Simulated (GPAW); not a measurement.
# Optical response of CsI

CsI, cubic, space group Pm3̄m (No. 221), a = 4.567 Å. The response was computed with LDA in GPAW, with local fields in the random-phase approximation (RPA), on a mesh of 12 × 12 × 12 k-points, with Lorentzian lines of 0.20 eV full width, widened afterwards by a Gaussian of 0.34 eV to dampen the ripples of the k-mesh.

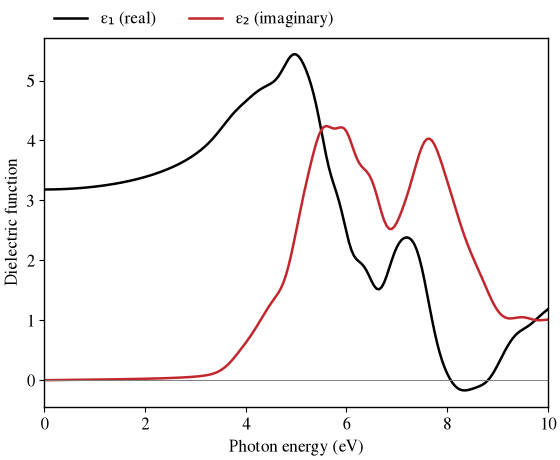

## Read from the plot

1. What refractive index does the plot give for light well below the gap?
2. At which photon energy is ε₂ largest?

## Answers

1. √3.18 = 1.78.
2. At 5.6 eV, though the peak at 7.6 eV comes close.

Weak waves in the curves can still stem from the k-mesh. The attraction between electron and hole is left out; it would move strength to lower energies. Since LDA tends to underestimate gaps, a measured spectrum probably starts at higher energy, and what the run absorbs below the true gap is an error of the functional. Spin–orbit coupling, sizeable for I, isn't included.

Measured cost of this study's runs, whether or not they are used above (GPAW, LDA, CsI, 2 atoms, cutoff 450 eV), all on 1 thread of Arm Neoverse V1, shared host:

| run | k-mesh | local-field cutoff | wall time |
| --- | --- | --- | --- |
| SCF | 5×5×5 | – | 4 s |
| states at fixed density | 12×12×12 | – | 3.9 min |
| dielectric function | 12×12×12 | 60 eV | 15 s |

Each time is that of one step. Some steps read the files of earlier runs, which need not all be listed here.
